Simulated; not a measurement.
# Ti4O5: S on a O site, part 2 of 3

Aim: put S on a O site into a supercell of Ti4O5 (I4/m host), relax it, and see where its spin, its levels and any extra charge sit.

DFT PBE, scalar-relativistic, plane waves, PAW. Earlier steps stand in the parts before.

## Step 4: The neutral defect

The input, input.yaml:

```yaml
crystal:
  lattice:
    - [3.306168, -3.306168, -6.225856]
    - [-3.306168, 3.306168, -6.225856]
    - [6.612336, 6.612336, -4.150571]
  atoms:
    - { symbol: Ti, position: [0.6559626543, 0.0728078507, 0.4113869289] }
    - { symbol: Ti, position: [0.6721490373, 0.0570875959, 0.9156475608] }
    - { symbol: Ti, position: [0.9919886553, 0.4040716518, 0.4103685096] }
    - { symbol: Ti, position: [1.0047199724, 0.3884295563, 0.91446053] }
    - { symbol: Ti, position: [0.3269403931, 0.7370156999, 0.4097534596] }
    - { symbol: Ti, position: [0.3551427643, 0.7162209349, 0.8994392873], spin: 0.2 }
    - { symbol: Ti, position: [0.9877703712, 0.7932186252, 0.3274083761], spin: 0.2 }
    - { symbol: Ti, position: [0.9868875048, 0.814595014, 0.8025447291] }
    - { symbol: Ti, position: [0.3254708409, 0.1287380628, 0.3189295818] }
    - { symbol: Ti, position: [0.3199694549, 0.1504852565, 0.8017328117] }
    - { symbol: Ti, position: [0.6589090736, 0.4624099217, 0.3176402841] }
    - { symbol: Ti, position: [0.6512162187, 0.4829315541, 0.8034232807] }
    - { symbol: Ti, position: [0.3307660543, 0.5423465652, 0.1865366006], spin: 0.2 }
    - { symbol: Ti, position: [0.3510082317, 0.5175222864, 0.6969998656] }
    - { symbol: Ti, position: [0.6746570661, 0.8657766754, 0.1825061324] }
    - { symbol: Ti, position: [0.6768850052, 0.8466069165, 0.7041004419] }
    - { symbol: Ti, position: [0.0132477157, 0.203647975, 0.183042336] }
    - { symbol: Ti, position: [0.0161647408, 0.1836656498, 0.6984181247] }
    - { symbol: Ti, position: [0.6746655367, 0.2609915316, 0.0905929185] }
    - { symbol: Ti, position: [0.6650998747, 0.2740954375, 0.5862398933] }
    - { symbol: Ti, position: [0.0023606366, 0.5800983274, 0.0884041784], spin: 0.2 }
    - { symbol: Ti, position: [-0.0003137933, 0.6076527813, 0.5841772149] }
    - { symbol: Ti, position: [0.359172632, 0.9382640991, 0.0899788809], spin: 0.2 }
    - { symbol: Ti, position: [0.3320583331, 0.9431545392, 0.5816449867] }
    - { symbol: S, position: [0.1288018938, 0.8142188351, 0.0842067696], spin: 0.2 }
    - { symbol: O, position: [0.1635387275, 0.7599970578, 0.6106384864] }
    - { symbol: O, position: [0.4941027309, 0.109638128, 0.1102606587] }
    - { symbol: O, position: [0.4958003268, 0.0927256656, 0.6113469464] }
    - { symbol: O, position: [0.8173439232, 0.4274131889, 0.1104181072] }
    - { symbol: O, position: [0.8298115466, 0.426331349, 0.6111864623] }
    - { symbol: O, position: [0.8204478648, 0.0372641812, 0.2158593963] }
    - { symbol: O, position: [0.8223231037, 0.0412651104, 0.7026662565] }
    - { symbol: O, position: [0.1639825838, 0.3644554535, 0.2086858194] }
    - { symbol: O, position: [0.1574532533, 0.3761760064, 0.7005493056] }
    - { symbol: O, position: [0.4963748926, 0.6965568399, 0.2083109727] }
    - { symbol: O, position: [0.4981113768, 0.7063382891, 0.6883978273] }
    - { symbol: O, position: [0.5017959503, 0.3031652456, 0.2926132458] }
    - { symbol: O, position: [0.5143155218, 0.2899754871, 0.7986444098] }
    - { symbol: O, position: [0.8347146216, 0.6301461726, 0.295768783] }
    - { symbol: O, position: [0.8473414699, 0.6224777812, 0.7977243663] }
    - { symbol: O, position: [0.1721601778, 0.9681049659, 0.2960691515] }
    - { symbol: O, position: [0.1853926286, 0.9561362457, 0.7913166371] }
    - { symbol: O, position: [0.1798808497, 0.560451605, 0.3934718768] }
    - { symbol: O, position: [0.1716441329, 0.5706941468, 0.8868018621] }
    - { symbol: O, position: [0.5141031305, 0.8964790613, 0.3888610319] }
    - { symbol: O, position: [0.5066166321, 0.9089321788, 0.8890518492] }
    - { symbol: O, position: [0.8445177992, 0.2302567457, 0.3913677516] }
    - { symbol: O, position: [0.8387748878, 0.2388572241, 0.890499473] }
    - { symbol: O, position: [0.5052784618, 0.4942244413, 0.0022344214] }
    - { symbol: O, position: [0.4947281183, 0.5018651292, 0.5013080919] }
    - { symbol: O, position: [0.8266216208, 0.817466089, -0.0036466162] }
    - { symbol: O, position: [0.8251639039, 0.8407222699, 0.5084437521] }
    - { symbol: O, position: [0.1839004392, 0.1743121873, -0.003152988] }
    - { symbol: O, position: [0.1600718423, 0.1715572098, 0.5027904501] }
magnetization:
  spin_polarized: true
basis:
  ecutwfc: 420
  fft_grid_basis: typed
kpoints:
  mp_grid: { grid: [2, 2, 1] }
hamiltonian:
  xc: pbe
  pseudopotentials: { kind: paw }
scf:
  occupations: { method: gaussian, width: 0.05 }
output:
  forces: true
  stress: false
  eigenvalues: true
  bader: true
  write_density: true
  volumetric_format: npy
  populations: true
```

Command:

```console
$ dft run input.yaml --threads 8 --pin off --max-ram 16384MiB --backend cpu --events-out ev --progress --plain --runs-dir out
```

The program printed:

```text
Warning: RAYON_NUM_THREADS=8 ignored (pool sized by the plan → 8); use --threads N
Engine: dft, x86_64-unknown-linux-gnu
Pseudopotentials: kind: paw
Pseudopotential: Ti, paw, valence charge 12, recommended cutoff 420 eV (normal), Ti.paw
Pseudopotential: S, paw, valence charge 6, recommended cutoff 420 eV (normal), S.paw
Pseudopotential: O, paw, valence charge 6, recommended cutoff 420 eV (normal), O.paw
Functional definition: PBE
  parameter kappa = 0.804
  parameter beta = 0.06672455060314922
  exchange = pbe_x(kappa = kappa, mu = beta*pi^2/3)
  correlation = pbe_c(beta = beta)
Crystal: 54 atoms, lattice volume = 544.426 Å³
Basis set: ecut = 420 eV, 10611 PW (Γ), exchange–correlation on 108×108×144 points (8 copies of the dense FFT grid, shifted against one another)
Bands: 289, of which v1, the nominal top of the filled ones, is band 234 counted from 1 (233 counted from 0)
Symmetry: 1 space group operations
Space group: P1 (ITA 1), of the structure as read, at distance tolerance 8.2e-5 Å
Magnetic group: BNS 1.1 (UNI 1), of the structure as read, at distance tolerance 8.2e-5 Å
k-points: 4
Non-local potential: Ti, projectors of the file, l = 0: 3, l = 1: 2, l = 2: 3, l = 3: 1
Non-local potential: S, projectors of the file, l = 0: 2, l = 1: 2, l = 2: 2
Non-local potential: O, projectors of the file, l = 0: 2, l = 1: 2, l = 2: 1
PAW form: soft (Blöchl's): semilocal exchange-correlation on the pseudo side does not see the compensation charge
PAW one-centre angular grid: Ti, 590 points (default); XC on 64 Gauss nodes
PAW one-centre angular grid: S, 110 points (default); XC on 64 Gauss nodes
PAW one-centre angular grid: O, 110 points (default); XC on 64 Gauss nodes
Initial density: superposition of atomic densities (chi_scale 0.1, normalization cell, long waves kept (reshape's long-wave potential 0.30 eV rms))
Starting moments: Σ|m| = 1.2 μB on 6 of 54 sites
Initial wavefunctions: pseudopotential atomic-orbital guess
Functional: x = pbe(κ = 0.804, μ = 0.2195149727645171), c = pbe(β = 0.06672455060314922)
SCF iter   1: F=—  HF=-77426.155635 eV  |F-HF|=—  |Δ(HF+E_count)|=         —  Δρ=4.71e-2 (↑4.57e-2 ↓4.71e-2)  dr2=5.97e1  dr2_m=8.95e-2  M=0.019 μB ∫|m|=0.169 μB  β_m=0.30  ethr=3.10e-3  ⟨swp⟩=5.0  Hψ=8665  notcnv=0  defer=1
Mixer restart at iter 1: flushing history
preconditioner: auto → Resta (q_TF=auto, 2.660 Å⁻¹)  ε∞=9.0  [insulator: Δε(μ)=0.118 eV  Ē_g=9.360 eV  σ=0.050 eV  W_gap=0.89  n_scr=180 (ndim 8)  ℏωp=26.4 eV  f_vac=0.000  D(μ)=4.34/eV (n_scr^D=14)  ε∞_Penn≈9.0]
spin=Collinear: Resta preconditioning applied to the charge; magnetization (m = ρ↑ − ρ↓) channel mixes plain (no charge-response kernel on spin).
SCF iter   2: F=—  HF=-77420.422276 eV  |F-HF|=—  |Δ(HF+E_count)|=    5.73e0  Δρ=2.41e-2 (↑2.20e-2 ↓2.41e-2)  dr2=1.87e1  dr2_m=4.29e-2  M=0.049 μB ∫|m|=0.159 μB  β_m=0.35  ethr=3.10e-3  ⟨swp⟩=2.0  Hψ=3890  notcnv=0  defer=366
[... 1 line left out ...]
spin=Collinear: Kerker preconditioning applied to the charge; magnetization (m = ρ↑ − ρ↓) channel mixes plain (no charge-response kernel on spin).
[... 22 lines left out ...]
SCF iter  25: F=—  HF=-77420.084899 eV  |F-HF|=—  |Δ(HF+E_count)|=   2.73e-8  Δρ=2.01e-6 (↑1.89e-6 ↓2.01e-6)  dr2=1.70e-7  dr2_m=8.91e-10  M=0.000 μB ∫|m|=0.001 μB  β_m=0.53  ethr=1.18e-10  ⟨swp⟩=2.0  Hψ=2946  notcnv=0  defer=360
SCF iter  26: F=—  HF=-77420.084899 eV  |F-HF|=—  |Δ(HF+E_count)|=   1.64e-8  Δρ=1.73e-6 (↑1.67e-6 ↓1.73e-6)  dr2=1.39e-7  dr2_m=5.84e-10  M=0.000 μB ∫|m|=0.001 μB  β_m=0.55  ethr=2.14e-11  ⟨swp⟩=15.8  Hψ=10378  notcnv=0
SCF iter  27: F=-77420.084899 eV  HF=-77420.084899 eV  |F-HF|=4.29e-8  |Δ(HF+E_count)|=   1.21e-9  Δρ=1.01e-6 (↑9.59e-7 ↓1.01e-6)  dr2=5.23e-8  dr2_m=4.19e-10  M=0.000 μB ∫|m|=0.001 μB  ethr=2.14e-11  ⟨swp⟩=2.0  Hψ=5391  notcnv=0
SCF 1 converged in 27 iterations: F = -77420.084899 eV  dr2 = 5.23e-8
WARN: the starting moments were not kept: the SCF closed with an absolute magnetisation of 5.7e-4 μB, where they sum to 1.2 μB in size (6 sites). That is at most 0.1 of that sum. Measured as dr2_m measures the in/out step, that magnetisation stands 1.1e-8 eV from none, at or under the dr2_threshold of 1.0e-7 eV: it is no larger than a step whose dr2_m would equal this threshold. The system may hold no moment; this SCF shows only that its start led to no more than that. To try another start: raise the starting moments (crystal.atoms[].spin, magnetization.per_species, magnetization.initial_magnetization, or on a non-collinear deck that types none of these the spinor_matrix: blocks that start its atoms; where the total moment is fixed, keep their sum and leave initial_magnetization as it is; typed ones take the place of any that the run laid by itself, positive ones on a crystal's lanthanoids without a Hubbard term where scf.initial_density.shell_occupations: [] is typed) or, if the notice of its spin-set hold's release reads "site moments contracting" or "site moments show no strong build", lengthen the hold (scf.mixing.spin_hold: { on: { confirm: 4 } }). Each may lead to a state that holds a moment. A second SCF, from the converged charge density, with the starting moments and any scf.initial_density.shell_occupations laid on it anew, would have followed, and was not run: the deck does not ask for one (magnetization.retry_lost_moments is false, the default). To let it run, set magnetization.retry_lost_moments: true and run the deck again, where that key's refused combinations let it; where memory then withholds it, that run's warning says so.
SCF converged after 27 iterations
Magnetization: 0.0002 μB (234.0001 up, 233.9999 down)
Absolute magnetization: 0.0006 μB (∫|ρ↑−ρ↓|, with the PAW one-centre terms)
Spin contamination: 0.0000 ħ² per cell (⟨S²⟩ above its minimum at these occupations)
Per-site moments (μB) at R_I (Å): [(2.9178808891794347e-5, 0.846102719778225), (-9.982393349373546e-6, 0.8253060732576627), (3.2760442615490684e-5, 0.850945979259049), (-8.185134130528855e-6, 0.8240334556322786), (3.337717723315117e-5, 0.8537814959694273), (-6.817135408878695e-6, 0.8200235435338422), (-8.230840356418019e-6, 0.8075155885946862), (1.4663497804902614e-5, 0.8143342200191288), (-9.413658070213793e-6, 0.815029014270574), (1.008213877616506e-5, 0.8146518600438539), (-1.415302853822958e-5, 0.8100808708219899), (2.3587889650186778e-6, 0.8246903797810715), (1.0380977553781268e-7, 0.8305883568469182), (8.583957285773968e-6, 0.8150706631090598), (-1.873869258934187e-5, 0.8170547323105061), (6.479241948518863e-6, 0.8117636080158266), (-1.797955892202424e-5, 0.8164423231726224), (4.783206816801025e-6, 0.8124024887862694), (4.524771159362545e-5, 0.82417754483754), (-1.169508402863487e-5, 0.8348634223795711), (2.413804771023996e-5, 0.8362469112686393), (-9.88652677918205e-6, 0.8389018556736649), (2.41043522892422e-5, 0.828070462850871), (-1.0491505784548594e-5, 0.8300340846321062), (-6.205873573975755e-7, 0.9421142543953964), (4.0242999136737995e-7, 0.8543769062761503), (-1.147162185718242e-6, 0.82417754483754), (1.7045960479001506e-7, 0.846102719778225), (-7.330979029130324e-7, 0.8325484128574067), (6.645510901541136e-7, 0.8525470602806862), (1.4088845220798893e-6, 0.8471767743876019), (5.715556024118701e-7, 0.8473166383304531), (1.3856567756934078e-6, 0.8499956493541091), (5.232773039634542e-7, 0.8444288794287501), (9.709533531143484e-7, 0.8542610577412082), (2.724325692531732e-7, 0.8511575540862117), (1.6658433957559453e-6, 0.860749060700284), (3.205610964510105e-7, 0.8497552335097055), (8.749368224768557e-7, 0.8491705579059056), (1.9886975353615818e-7, 0.8426772141093724), (8.656983244037123e-7, 0.8501030391533153), (6.989704804085829e-7, 0.8450249462725378), (-6.559894861864632e-7, 0.8565752535977502), (5.448641809422474e-7, 0.8531166602893524), (-7.04585546866173e-7, 0.8554524218200251), (3.8630430330696427e-7, 0.8436720477856201), (-6.885672818759656e-7, 0.8544800189720742), (2.1656984296145246e-7, 0.8516166625180598), (4.48534894618045e-7, 0.8200235435338422), (6.112226690074285e-7, 0.8100808708219899), (5.418903790462532e-7, 0.8143342200191288), (1.119289965378935e-7, 0.8075155885946862), (9.88228096289904e-7, 0.8146518600438539), (8.192708441651083e-7, 0.8124024887862694)]
Free energy (F): -77420.084899 eV
Harris-Foulkes:  -77420.084899 eV  (|F-HF|=4.29e-8)
Internal energy: -77420.068638 eV  (E = F + TS)
E sigma→0 (E₀):  -77420.076768 eV
Entropy (-TS):   -0.016260 eV (-0.301 meV/atom)
Fermi energy:    15.291205 eV
--- Per-component energies (eV) ---
  E_band       = -2997.719258
  E_kinetic    = 11841.645366
  E_local      = -27233.321774  (includes V_loc(G=0)·N_el)
  E_nonlocal   = 1606.353169
  E_hartree    = 10870.674303
  E_xc         = -4620.330245
  E_vxc        = -5807.106709  (∫ρ·V_xc dr)
  E_paw        = -30334.102643  (= ΣΔE_a)
  E_vpaw       = -5146.717533  (= ΣTr[D̂ρ^β])
  E_aug_tail   = 0.073557  (compensation charges beyond the density's cutoff)
  E_ewald      = -39551.060372
  E_smearing   = -0.016260  (= −TS)
  E_closure    = 0.000000  (closes the sum)
  Σ components = -77420.084899   (vs F -77420.084899, Δ=0.00e0)
--- Forces (eV/Å), atoms counted from 1 ---
  atom   1  Ti     0.00803972     0.00283032     0.00221347
  atom   2  Ti     0.00908084    -0.00138099     0.00064745
  atom   3  Ti    -0.01359904     0.00232638    -0.03049778
  atom   4  Ti     0.01350489    -0.00208756     0.01263403
  atom   5  Ti    -0.00584835     0.00410216     0.00542632
  atom   6  Ti    -0.00883462    -0.01408799     0.00569795
  atom   7  Ti    -0.00331135     0.03148856    -0.00204013
  atom   8  Ti    -0.01405371    -0.00550462     0.00432968
  atom   9  Ti     0.00758296     0.01152532     0.00606257
  atom  10  Ti     0.00202934    -0.00655187    -0.00377717
  atom  11  Ti    -0.00472670     0.00838444     0.01213228
  atom  12  Ti    -0.00572104     0.00667726     0.01474837
  atom  13  Ti    -0.00448057    -0.00514130    -0.00398708
  atom  14  Ti     0.00064376    -0.00269902    -0.01908774
  atom  15  Ti     0.00084815    -0.01391206     0.01048347
  atom  16  Ti    -0.00269216    -0.00364008     0.00375288
  atom  17  Ti     0.00216913     0.00329746     0.01338416
  atom  18  Ti     0.01027419     0.01555951     0.01203450
  atom  19  Ti    -0.00664105    -0.00510322    -0.02952585
  atom  20  Ti     0.00015693     0.00983441     0.00429910
  atom  21  Ti     0.01396835     0.00743541     0.02089576
  atom  22  Ti     0.01299941    -0.00596504     0.00400917
  atom  23  Ti     0.00321365     0.01250268    -0.02389444
  atom  24  Ti     0.00532677    -0.01193116     0.00304930
  atom  25  S      0.00499749    -0.00331050    -0.01162130
  atom  26  O      0.00087794    -0.00403562    -0.00088077
  atom  27  O      0.01120861    -0.01275387    -0.00675013
  atom  28  O      0.00276770     0.00906232     0.00152459
  atom  29  O     -0.01962729     0.00207833     0.00057654
  atom  30  O     -0.00138039    -0.01382844     0.00566070
  atom  31  O      0.01222553     0.00924895     0.00837158
  atom  32  O     -0.00714616    -0.01337305     0.00493665
  atom  33  O      0.01334397    -0.00479410     0.00156206
  atom  34  O     -0.00752073     0.00046387     0.00482858
  atom  35  O     -0.00849509    -0.01094006    -0.00844541
  atom  36  O     -0.00242583    -0.01134306     0.00226676
  atom  37  O     -0.00659911     0.01333394     0.00718430
  atom  38  O      0.00999946     0.00559952    -0.00240685
  atom  39  O      0.00416663    -0.00900467     0.00362550
  atom  40  O     -0.00677924    -0.00573914     0.00790926
  atom  41  O      0.00066570     0.00550940    -0.00712514
  atom  42  O     -0.01536386    -0.01534313     0.00171801
  atom  43  O      0.00864669    -0.00411460    -0.01970051
  atom  44  O     -0.00338697     0.01142047     0.00446093
  atom  45  O     -0.00477070     0.01068499     0.00617456
  atom  46  O      0.00139368     0.00820080     0.00258015
  atom  47  O     -0.02095215     0.01440036    -0.01475933
  atom  48  O     -0.00802788    -0.00142128     0.00402638
  atom  49  O      0.00242129    -0.00658538    -0.00499139
  atom  50  O     -0.01032041    -0.00701069     0.00611668
  atom  51  O      0.02740765     0.00314318    -0.01511305
  atom  52  O     -0.00426020    -0.00059379    -0.01153434
  atom  53  O      0.02715169    -0.00824768     0.01061459
  atom  54  O     -0.02012906     0.00136383    -0.00380469
  max |Σ_I F_I| component: 2.99e-5 eV/Å
--- Band table (eV; the first three rows and the last of 8) ---
[... 4 lines left out ...]
--- Löwdin populations: 54 sites ---
  site symbol       q [e]    m [muB]
     0     Ti     11.0798     0.0000
     1     Ti     11.1317    -0.0000
     2     Ti     11.0943     0.0000
     3     Ti     11.1279    -0.0000
     4     Ti     11.0955     0.0000
     5     Ti     11.2245    -0.0000
     6     Ti     11.1723    -0.0000
     7     Ti     11.0499     0.0000
     8     Ti     11.0670    -0.0000
     9     Ti     11.0597     0.0000
    10     Ti     11.0535    -0.0000
    11     Ti     11.0940     0.0000
    12     Ti     11.1149     0.0000
    13     Ti     11.0691     0.0000
    14     Ti     11.0763    -0.0000
    15     Ti     11.0660     0.0000
    16     Ti     11.0664    -0.0000
    17     Ti     11.0588     0.0000
    18     Ti     11.0591     0.0001
    19     Ti     11.1090    -0.0000
    20     Ti     11.2228     0.0000
    21     Ti     11.1109    -0.0000
    22     Ti     11.2074     0.0000
    23     Ti     11.1189    -0.0000
    24      S      6.1480    -0.0000
    25      O      6.6966     0.0000
    26      O      6.6418    -0.0000
    27      O      6.6988     0.0000
    28      O      6.6523    -0.0000
    29      O      6.6990     0.0000
    30      O      6.7187     0.0000
    31      O      6.6866     0.0000
    32      O      6.6855     0.0000
    33      O      6.6817     0.0000
    34      O      6.6903     0.0000
    35      O      6.6585     0.0000
    36      O      6.7158     0.0000
    37      O      6.6838     0.0000
    38      O      6.7030     0.0000
    39      O      6.6857     0.0000
    40      O      6.7044     0.0000
    41      O      6.6905     0.0000
    42      O      6.6464    -0.0000
    43      O      6.6893     0.0000
    44      O      6.6651    -0.0000
    45      O      6.6817     0.0000
    46      O      6.6688    -0.0000
    47      O      6.6952     0.0000
    48      O      6.6336     0.0000
    49      O      6.6294     0.0000
    50      O      6.6349     0.0000
    51      O      6.6357     0.0000
    52      O      6.6323     0.0000
    53      O      6.6269     0.0000
  spilling = 0.003825 (of n_electrons = 468.000000)
--- Bader charges: 54 sites ---
  site symbol  charge [e]  shift [e]    m [muB]
     0     Ti      1.7031     0.0007     0.0000
     1     Ti      1.6142     0.0006     0.0000
     2     Ti      1.6872     0.0006     0.0001
     3     Ti      1.6207     0.0006     0.0000
     4     Ti      1.6815     0.0005     0.0001
     5     Ti      1.5868     0.0004     0.0000
     6     Ti      1.6208     0.0005     0.0000
     7     Ti      1.7431     0.0009     0.0000
     8     Ti      1.7115     0.0009     0.0000
     9     Ti      1.7299     0.0009     0.0000
    10     Ti      1.7407     0.0011     0.0000
    11     Ti      1.6641     0.0007     0.0000
    12     Ti      1.7105     0.0004     0.0000
    13     Ti      1.7268     0.0010     0.0000
    14     Ti      1.6932     0.0007     0.0000
    15     Ti      1.7293     0.0011     0.0000
    16     Ti      1.7114     0.0008     0.0000
    17     Ti      1.7336     0.0009     0.0000
    18     Ti      1.7557     0.0011     0.0001
    19     Ti      1.6439     0.0005     0.0000
    20     Ti      1.5891     0.0003     0.0000
    21     Ti      1.6322     0.0006     0.0000
    22     Ti      1.6219     0.0004     0.0000
    23     Ti      1.6313     0.0007     0.0000
    24      S     -1.2558     0.0008     0.0000
    25      O     -1.3632     0.0003     0.0000
    26      O     -1.3615     0.0009     0.0000
    27      O     -1.3676     0.0003     0.0000
    28      O     -1.3593     0.0008     0.0000
    29      O     -1.3653     0.0003     0.0000
    30      O     -1.3568     0.0002     0.0000
    31      O     -1.3546     0.0003     0.0000
    32      O     -1.3604     0.0004     0.0000
    33      O     -1.3555     0.0004     0.0000
    34      O     -1.3594     0.0003     0.0000
    35      O     -1.3544     0.0006     0.0000
    36      O     -1.3540     0.0001     0.0000
    37      O     -1.3561     0.0004     0.0000
    38      O     -1.3599     0.0001     0.0000
    39      O     -1.3531     0.0004     0.0000
    40      O     -1.3610     0.0001     0.0000
    41      O     -1.3582     0.0004     0.0000
    42      O     -1.3653     0.0005     0.0000
    43      O     -1.3533     0.0003     0.0000
    44      O     -1.3597     0.0004     0.0000
    45      O     -1.3541     0.0004     0.0000
    46      O     -1.3628     0.0004     0.0000
    47      O     -1.3732     0.0003     0.0000
    48      O     -1.2893     0.0015     0.0000
    49      O     -1.2984     0.0016     0.0000
    50      O     -1.2968     0.0015     0.0000
    51      O     -1.2836     0.0016     0.0000
    52      O     -1.2959     0.0015     0.0000
    53      O     -1.2939     0.0016     0.0000
  estimated error of the sums over rays = 5.9e-4 e
```

Run time: 94 s. Hardware: 8 threads of AMD EPYC 7R43 (Zen 3), shared host; peak memory 5.1 GiB.

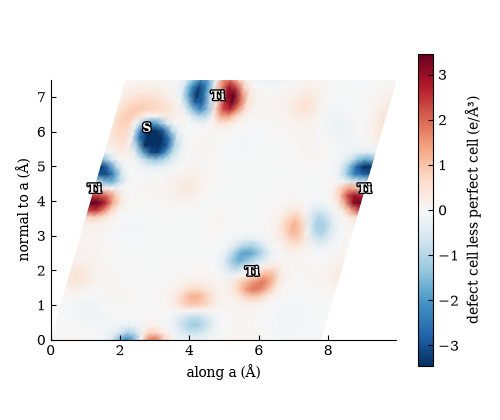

Density of the defect cell less that of the perfect one in a lattice plane of the grid's cell (edges 7.79 and 7.79 Å, at 0.091 of the third edge), which holds Ti and S; moved atoms show as pairs of gain and loss.

(Continued in part 3 of 3.)
